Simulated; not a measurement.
**Moving the knobs of a GW run on InSe (layers cut from the bulk crystal)**

Aim: change settings of a G0W0 run on InSe (layers cut from the bulk crystal) and see what moves.

Method: G0W0 on PBE, plane waves, PAW.

In doubt: GW ran without a cut-off Coulomb interaction for the vacuum (step 4), so the values of those runs are not to be relied on.

### Step 1. Starting point

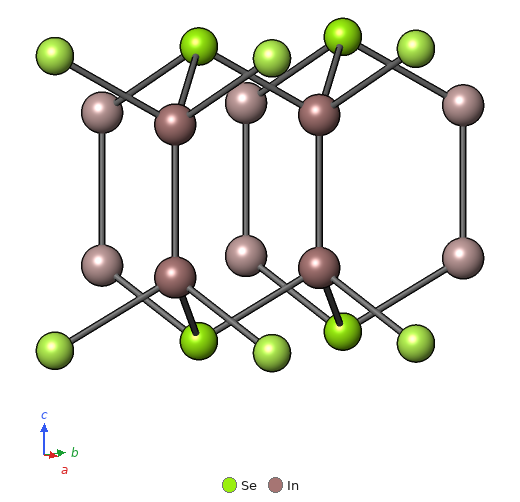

Start, viewed from the side, with the c axis up; selenium green, indium brown. 1×2×1 cells are drawn. Some periodic images of atoms are drawn too.

The cell holds 4 atoms: 2 Se and 2 In. Cell: a = 4.028 Å, b = 4.028 Å, c = 34.000 Å, α = 90.0°, β = 90.0°, γ = 120.0°. It derives from InSe. Vacuum lies along c.

The structure was relaxed with PBE-D3(BJ). The runs that relaxed it are not among those shown. The default PAW set here is soft_2. Its files were made with PBE. The Coulomb interaction is cut off across the vacuum.

### Step 2. The base run: 3×3×1 mesh, 360 empty bands, screening to 48 eV

Now the one-shot GW correction: screening in the RPA, then the self-energy of the levels asked for.

The input, input.yaml:

```yaml
crystal:
  lattice:
    - [4.0283608186, 0.0, 0.0]
    - [-2.0141804093, 3.4886628045, 0.0]
    - [0.0, 0.0, 34.0]
  atoms:
    - { symbol: Se, position: [0.3333333333, 0.6666666667, 0.4208345916] }
    - { symbol: In, position: [0.6666666667, 0.3333333333, 0.4589064024] }
    - { symbol: In, position: [0.6666666667, 0.3333333333, 0.5410935976] }
    - { symbol: Se, position: [0.3333333333, 0.6666666667, 0.5791654084] }
  periodic: [true, true, false]
kpoints:
  mp_grid: { grid: [3, 3, 1] }
hamiltonian:
  xc: pbe
scf:
  occupations: { method: fixed }
gw:
  n_empty_bands: 360
  ecut_chi: 48.0
  qp_bands: [v2, c2]
  qp_kpoints: band_edges
  screening: { model: contour_deformation }
```

The run is started by

```
dft run input.yaml --threads 3 --pin off --max-ram 92160MiB --backend cuda --events-out ev --progress --plain --runs-dir out --devices 1 --max-vram 13GiB  # rebuilt from the run's record
```

Numbers of over 12 decimals in the logs are rounded to 6 here.

Log:

```text
GPUs: using 1 of 1 available (devices: 1).
Engine: dft, x86_64-unknown-linux-gnu
Pseudopotentials: kind: paw
Pseudopotential: Se, paw, valence charge 16, recommended cutoff 420 eV (normal), Se.paw
Pseudopotential: In, paw, valence charge 13, recommended cutoff 420 eV (normal), In.paw
Functional definition: PBE
  parameter kappa = 0.804
  parameter beta = 0.066725
  exchange = pbe_x(kappa = kappa, mu = beta*pi^2/3)
  correlation = pbe_c(beta = beta)
device memory: the entry about to start is reckoned to put 4.2 GiB on a device that reports 55.7 GiB free (of which the cap on the GPU budget leaves the run 13.0 GiB)
GPU FFT provider: cuFFT
GPU libraries: cuBLAS 13.8.2, cuFFT 12.4.0, cuSOLVER 12.3.4
Crystal: 4 atoms, lattice volume = 477.822 Å³
Basis set: ecut = 420 eV, 9353 PW (Γ)
Bands: 35, of which v1, the nominal top of the filled ones, is band 29 counted from 1 (28 counted from 0)
Symmetry: 12 space group operations
Space group: P-6m2 (ITA 187), of the structure as read, at distance tolerance 7.8e-5 Å
k-points: 3 of 9 (time reversal used)
Non-local potential: Se, projectors of the file, l = 0: 2, l = 1: 2, l = 2: 3, l = 3: 1
Non-local potential: In, projectors of the file, l = 0: 2, l = 1: 2, l = 2: 2, l = 3: 2
PAW form: soft (Blöchl's): semilocal exchange-correlation on the pseudo side does not see the compensation charge
PAW one-centre angular grid: Se, 590 points (default); XC on 64 Gauss nodes
PAW one-centre angular grid: In, 590 points (default); XC on 64 Gauss nodes
Initial density: superposition of atomic densities (neutral atoms: chi_scale 0, normalization atom), corrected by the library's trained network
Initial wavefunctions: pseudopotential atomic-orbital guess
GPU buffer pool allocated for 174960 grid points (all kernels)
GPU transforms: local potential and band sums: pruned to the plane-wave sphere, on 27×27×225
Functional: x = pbe(κ = 0.804, μ = 0.219515), c = pbe(β = 0.066725)
SCF iter   1: F=—  HF=-22135.596491 eV  |F-HF|=—  |Δ(HF+E_count)|=         —  Δρ=7.07e-4  dr2=3.12e-3  ethr=1.77e-3  ⟨swp⟩=6.3  Hψ=425  notcnv=0  defer=12
preconditioner: auto → Resta (q_TF=auto, 1.920 Å⁻¹)  ε∞=1.6  [insulator: Δε(μ)=1.693 eV  Ē_g=13.827 eV  n_scr=62 (ndim 8)  ℏωp=10.5 eV  f_vac=0.738  ε∞_Penn≈1.6  vacuum switching on, ρ_ref=1.4e-2 e/Å³]
SCF iter   2: F=—  HF=-22135.596814 eV  |F-HF|=—  |Δ(HF+E_count)|=   3.23e-4  Δρ=3.55e-4  dr2=6.12e-4  ethr=5.38e-6  ⟨swp⟩=4.3  Hψ=295  notcnv=0  defer=12
SCF iter   3: F=—  HF=-22135.597143 eV  |F-HF|=—  |Δ(HF+E_count)|=   3.29e-4  Δρ=9.62e-5  dr2=5.52e-5  ethr=1.06e-6  ⟨swp⟩=3.0  Hψ=221  notcnv=0  defer=12
SCF iter   4: F=—  HF=-22135.597187 eV  |F-HF|=—  |Δ(HF+E_count)|=   4.45e-5  Δρ=2.69e-5  dr2=1.01e-5  ethr=9.52e-8  ⟨swp⟩=2.7  Hψ=181  notcnv=0  defer=12
[...]
device memory: the entry about to start is reckoned to put 1.3 GiB on a device that reports 59.7 GiB free (of which the cap on the GPU budget leaves the run 13.0 GiB)
NSCF: frozen V_eff on 1 k-points
SCF converged after 7 iterations
Free energy (F): -22135.597190 eV
Harris-Foulkes:  -22135.597190 eV  (|F-HF|=8.12e-9)
Internal energy: -22135.597190 eV  (E = F + TS)
E sigma→0 (E₀):  -22135.597190 eV
Fermi energy:    -5.983978 eV
--- Per-component energies (eV) ---
  E_band       = -1628.335480
  E_kinetic    = 723.184095
  E_local      = -135861.062688  (includes V_loc(G=0)·N_el)
  E_nonlocal   = -457.243171
  E_hartree    = 67265.119288
  E_xc         = -638.504514
  E_vxc        = -394.166912  (∫ρ·V_xc dr)
  E_paw        = -12132.809754  (= ΣΔE_a)
  E_vpaw       = -169.307196  (= ΣTr[D̂ρ^β])
  E_aug_tail   = -0.001149  (compensation charges beyond the density's cutoff)
  E_ewald      = 58965.720703
  E_smearing   = -0.000000  (= −TS)
  E_closure    = -0.000000  (closes the sum)
  Σ components = -22135.597190   (vs F -22135.597190, Δ=0.00e0)
--- Band table (eV) ---
  k-point 0: bands = [... 25 lower, -6.3360, -6.2607, -6.2607, -5.9840, -4.2975, -3.0840, -0.8638 (-0.8638°), -0.8638 (-0.8638°), ... 2 higher]
  k-point 1: bands = [... 25 lower, -7.6004, -7.1606, -6.9995, -6.2557, -3.4120, -3.2779, -1.3855, -1.0972, ... 2 higher]
  k-point 2: bands = [... 25 lower, -8.6277, -7.6291, -7.1654, -6.9903, -3.3474, -2.8104, -1.8868, -0.8727, ... 2 higher]
  ° read free of the cell's end (the report's vacuum.weakly_bound_levels)
--- G₀W₀: contour deformation, 6 samples at zero and on the imaginary axis and 1 off it, 9 q-points, 360 empty bands' worth ---
  eigenvalues of the whole cell's RPA ε∞ on this k-mesh (on a slab, of 1 + 4πα/V) = 1.2083, 3.9820, 3.9820; static W/v taken at q = 0 is 0.425177
  gw.qp_kpoints: band_edges: 2 of 3 stored k-points solved, in 1 pass; an edge of the gap read off the rows below is read off those points alone
    valence top: of the k-points left out ik 2 came nearest to being solved in a further pass, in band 29 (counted from 1, as in the quasiparticle table): it holds the edge there only if its correction is more favourable than any solved in that band by at least 1.006 eV; those differ by 0.093 eV
    conduction bottom: of the k-points left out ik 2 came nearest to being solved in a further pass, in band 30 (counted from 1, as in the quasiparticle table): it holds the edge there only if its correction is more favourable than any solved in that band by at least 0.836 eV; those differ by 0.114 eV
    ik  band        ε_KS         Σx   Σc(E_QP)       V_xc       Z   E_QP_lin       E_QP  E_QP is
     0    28     -6.2607   -18.2660     2.3552   -15.6154  0.7178    -6.5592    -6.5561  root
     0    29     -5.9840   -14.8295     1.3950   -13.2609  0.7313    -6.1584    -6.1576  root
     0    30     -4.2975    -9.7194    -3.0586   -13.2076  0.7499    -3.8627    -3.8679  root
     0    31     -3.0840    -7.8022    -3.7625   -12.0919  0.7414    -2.5512    -2.5567  root
     1    28     -6.9995   -17.6520     2.4777   -14.8164  0.7094    -7.3626    -7.3574  root
     1    29     -6.2557   -15.4413     1.6200   -13.5544  0.7295    -6.5250    -6.5227  root
     1    30     -3.4120    -6.9897    -3.3813   -10.6864  0.7534    -3.0935    -3.0966  root
     1    31     -3.2779   -10.1646    -3.3241   -14.0768  0.7447    -2.6780    -2.6898  root
```

Run time: 17 s. Hardware: 1 × NVIDIA H100 80GB HBM3 (shared by 6 runs) with 3 threads of AMD EPYC 7R13 (Zen 3), shared host; peak memory 1.5 GiB.

This step gave:

| Property | Result |
| --- | --- |
| bands summed | 389 |
| plane waves in the screening matrix | 351 |
| q-points in the mesh | 9 |
| G0W0 gap on the mesh | 2.290 eV |
| k of the valence top | 0, 0, 0 |
| k of the conduction bottom | 0, 0, 0 |
| starting gap on the mesh | 1.686 eV |
| Z at the valence top | 0.7313 |
| Z at the conduction bottom | 0.7499 |
| least direct G0W0 gap on the computed points | 2.290 eV |

The gap on the mesh goes from 1.69 eV to 2.29 eV, a correction of +0.60 eV. Between the two edge states, bare exchange in place of the xc potential would open the gap by 5.06 eV, and correlation takes back 4.45 eV.

### Step 3. Variant: taller cell

The cell differs from the one that the last finished run ended in (c 34.000 → 46.000 Å).

The input, input.yaml:

```yaml
crystal:
  lattice:
    - [4.0283608186, 0.0, 0.0]
    - [-2.0141804093, 3.4886628045, 0.0]
    - [0.0, 0.0, 46.0]
  atoms:
    - { symbol: Se, position: [0.3333333333, 0.6666666667, 0.4414864372] }
    - { symbol: In, position: [0.6666666667, 0.3333333333, 0.4696264713] }
    - { symbol: In, position: [0.6666666667, 0.3333333333, 0.5303735287] }
    - { symbol: Se, position: [0.3333333333, 0.6666666667, 0.5585135628] }
  periodic: [true, true, false]
kpoints:
  mp_grid: { grid: [3, 3, 1] }
hamiltonian:
  xc: pbe
scf:
  occupations: { method: fixed }
gw:
  n_empty_bands: 488
  ecut_chi: 48.0
  qp_bands: [v2, c2]
  qp_kpoints: band_edges
  screening: { model: contour_deformation }
```

Log:

```text
GPUs: using 1 of 1 available (devices: 1).
[...]
GPU FFT provider: cuFFT
GPU libraries: cuBLAS 13.8.2, cuFFT 12.4.0, cuSOLVER 12.3.4
Crystal: 4 atoms, lattice volume = 646.465 Å³
Basis set: ecut = 420 eV, 12681 PW (Γ)
Bands: 35, of which v1, the nominal top of the filled ones, is band 29 counted from 1 (28 counted from 0)
[... 1 set-up line as in the run before ...]
[...]
k-points: 3 of 9 (time reversal used)
[...]
GPU buffer pool allocated for 233280 grid points (all kernels)
[...]
SCF iter   1: F=—  HF=-22135.596666 eV  |F-HF|=—  |Δ(HF+E_count)|=         —  Δρ=6.03e-4  dr2=3.01e-3  ethr=1.77e-3  ⟨swp⟩=6.3  Hψ=427  notcnv=0  defer=12
[...]
SCF iter   7: F=-22135.597216 eV  HF=-22135.597216 eV  |F-HF|=5.17e-9  |Δ(HF+E_count)|=   2.06e-7  Δρ=1.80e-6  dr2=5.52e-8  ethr=1.72e-10  ⟨swp⟩=22.0  Hψ=578  notcnv=0
SCF 1 converged in 7 iterations: F = -22135.597216 eV  dr2 = 5.52e-8
[...]
NSCF: frozen V_eff on 3 k-points
[...]
G₀W₀ screening: q 1/3
[... further progress lines ...]
[...]
SCF converged after 7 iterations
Free energy (F): -22135.597216 eV
[...]
Internal energy: -22135.597216 eV  (E = F + TS)
E sigma→0 (E₀):  -22135.597216 eV
Fermi energy:    -5.983915 eV
[...]
--- Band table (eV) ---
  k-point 0: bands = [... 25 lower, -6.3359, -6.2606, -6.2606, -5.9839, -4.2974, -3.0838, -0.8637 (-0.8637°), -0.8637 (-0.8637°), ... 2 higher]
  k-point 1: bands = [... 25 lower, -7.6003, -7.1605, -6.9993, -6.2556, -3.4119, -3.2778, -1.3854, -1.0970, ... 2 higher]
  k-point 2: bands = [... 25 lower, -8.6276, -7.6290, -7.1653, -6.9902, -3.3473, -2.8103, -1.8867, -0.8726, ... 2 higher]
  ° read free of the cell's end (the report's vacuum.weakly_bound_levels)
[...]
0    28     -6.2606   -18.2660     2.3546   -15.6154  0.7178    -6.5597    -6.5566  root
     0    29     -5.9839   -14.8295     1.3939   -13.2609  0.7313    -6.1596    -6.1587  root
     0    30     -4.2974    -9.7194    -3.0606   -13.2077  0.7499    -3.8645    -3.8698  root
     0    31     -3.0838    -7.8022    -3.7657   -12.0919  0.7414    -2.5534    -2.5597  root
     1    28     -6.9993   -17.6520     2.4770   -14.8164  0.7094    -7.3632    -7.3580  root
     1    29     -6.2556   -15.4414     1.6188   -13.5544  0.7295    -6.5261    -6.5238  root
     1    30     -3.4119    -6.9897    -3.3836   -10.6865  0.7534    -3.0957    -3.0988  root
     1    31     -3.2778   -10.1645    -3.3257   -14.0768  0.7447    -2.6797    -2.6913  root
```

Wall time 7.9 s (1 × NVIDIA H100 80GB HBM3 (shared by 6 runs) with 3 threads); peak memory 1.8 GiB; 13 s of CPU time.

The G0W0 gap on the mesh is 2.289 eV.

Against the base:

```csv
setting,base,variant
empty bands,360,488
cell height (Å),34.0,46.0
```

```csv
quantity,variant,base
starting gap on the mesh,1.686,1.686
G0W0 gap on the mesh,2.289,2.290
least direct G0W0 gap on the computed points,2.289,2.290
Z at the valence top,0.731,0.731
Z at the conduction bottom,0.750,0.750
```

### Step 4. Variant: repeated sheets, Coulomb interaction not cut

The cell differs from the one that the last finished run ended in (c 46.000 → 13.400 Å).

The input, input.yaml:

```yaml
crystal:
  lattice:
    - [4.0283608186, 0.0, 0.0]
    - [-2.0141804093, 3.4886628045, 0.0]
    - [0.0, 0.0, 13.4]
  atoms:
    - { symbol: Se, position: [0.3333333333, 0.6666666667, 0.2991325458] }
    - { symbol: In, position: [0.6666666667, 0.3333333333, 0.3957326628] }
    - { symbol: In, position: [0.6666666667, 0.3333333333, 0.6042673372] }
    - { symbol: Se, position: [0.3333333333, 0.6666666667, 0.7008674542] }
  periodic: [true, true, true]
kpoints:
  mp_grid: { grid: [3, 3, 1] }
hamiltonian:
  xc: pbe
scf:
  occupations: { method: fixed }
gw:
  n_empty_bands: 142
  ecut_chi: 48.0
  qp_bands: [v2, c2]
  qp_kpoints: band_edges
  screening: { model: contour_deformation }
```

Log:

```text
GPUs: using 1 of 1 available (devices: 1).
[...]
GPU FFT provider: cuFFT
GPU libraries: cuBLAS 13.8.2, cuFFT 12.4.0, cuSOLVER 12.3.4
Crystal: 4 atoms, lattice volume = 188.318 Å³
Basis set: ecut = 420 eV, 3693 PW (Γ)
Bands: 35, of which v1, the nominal top of the filled ones, is band 29 counted from 1 (28 counted from 0)
[... 1 set-up line as in the run before ...]
[...]
k-points: 3 of 9 (time reversal used)
[...]
GPU buffer pool allocated for 65610 grid points (all kernels)
[...]
SCF iter   1: F=—  HF=-22135.598906 eV  |F-HF|=—  |Δ(HF+E_count)|=         —  Δρ=1.11e-3  dr2=2.98e-3  ethr=1.77e-3  ⟨swp⟩=5.0  Hψ=375  notcnv=0  defer=12
[...]
SCF iter   7: F=-22135.598412 eV  HF=-22135.598412 eV  |F-HF|=5.32e-9  |Δ(HF+E_count)|=   2.21e-7  Δρ=2.73e-6  dr2=2.15e-8  ethr=1.72e-10  ⟨swp⟩=9.3  Hψ=365  notcnv=0
SCF 1 converged in 7 iterations: F = -22135.598412 eV  dr2 = 2.15e-8
[...]
G₀W₀ screening: q 1/3
[... further progress lines ...]
[...]
SCF converged after 7 iterations
Free energy (F): -22135.598412 eV
[...]
Internal energy: -22135.598412 eV  (E = F + TS)
E sigma→0 (E₀):  -22135.598412 eV
Fermi energy:    1.740490 eV
[...]
--- Band table (eV) ---
  k-point 0: bands = [... 25 lower, 1.3935, 1.4689, 1.4689, 1.7405, 3.4423, 4.6423, 6.8655, 6.8655, ... 2 higher]
  k-point 1: bands = [... 25 lower, 0.1302, 0.5689, 0.7301, 1.4731, 4.3132, 4.4534, 6.3537, 6.6261, ... 2 higher]
  k-point 2: bands = [... 25 lower, -0.8981, 0.1002, 0.5647, 0.7389, 4.3814, 4.9202, 5.8390, 6.8619, ... 2 higher]
[...]
bands read: the sum over 171 bands ends inside a degenerate multiplet in 1 slot, whose members it reads at an even weight; the widest, k=0: bands 171 to 172 (counted from 1) at 1/2 each
[...]
`?` marks the rows in doubt; gw_qp.tsv's column doubts and the gw_qp event give each row's grounds
[...]
0    28      1.4689   -18.3138     2.4928   -15.6155  0.7241     1.2622     1.2634  root
     0    29      1.7405   -15.2399     1.7223   -13.2208  0.7369     1.4414     1.4437  root
     0    30      3.4423    -9.4704    -3.2436   -13.2937  0.7554     4.0306     4.0220  root
     0    31      4.6423    -7.7467    -3.7995   -12.0611  0.7500     5.1726     5.1571  root ?
     1    28      0.7301   -17.7177     2.6209   -14.8165  0.7155     0.4470     0.4498  root
     1    29      1.4731   -15.7228     1.8741   -13.5500  0.7352     1.1719     1.1744  root
     1    30      4.3132    -6.8817    -3.4456   -10.6538  0.7602     4.6425     4.6397  root
     1    31      4.4534    -9.9684    -3.4377   -14.0936  0.7507     5.1549     5.1409  root
```

Wall time 6.6 s (1 × NVIDIA H100 80GB HBM3 (shared by 6 runs) with 3 threads); peak memory 1.1 GiB; 6.3 s of CPU time.

Against the base:

```csv
setting,base,variant
empty bands,360,142
cell height (Å),34.0,13.4
Coulomb cut-off,across the vacuum,none
```

```csv
quantity,variant,base
starting gap on the mesh,1.702,1.686
G0W0 gap on the mesh,2.578,2.290
least direct G0W0 gap on the computed points,2.578,2.290
Z at the valence top,0.737,0.731
Z at the conduction bottom,0.755,0.750
```

### Step 5. Summary of results

```yaml
base: 2.29 eV, 17 s
taller_cell: 2.29 eV, 7.9 s
repeated_sheets_coulomb_interaction_not_cut: 2.58 eV, 6.6 s
```

In words: Taller cell: the gap moves by −0.001 eV and the time by a factor of 0.48. The variant differs from the base in empty bands and cell height together, so the change can't be laid to one of them. Repeated sheets, Coulomb interaction not cut: the gap moves by +0.29 eV and the time by a factor of 0.40; such settings are too crude to quote. The variant differs from the base in empty bands, cell height and Coulomb cut-off together, so the change can't be laid to one of them. All runs here use a coarse mesh and modest cutoffs; they test settings and are not final values. The mesh in the plane is coarse for a sheet; gap and any exciton binding can still move on denser ones. The many-body steps are scalar-relativistic: spin-orbit coupling is not in them.

[Paths, hosts, dates, memory and timing lines, banners, echoed tables and standing remarks are left out of the program output.]

[Logs are printed without paths, hosts, clocks, repeated set-up lines and the standing remarks that a program may print on its own settings, such as how far it seeks lower states.]

[Runs of the session that timed out or met a known fault of the program may be left out.]

[Cells called generated may have been cut or substituted from an entry of the Crystallography Open Database or the Materials Project.]

[Hosts, paths, dates, database ids (printed as entryN), source tags and the programs' standing remarks are cut or masked in the printed files.]
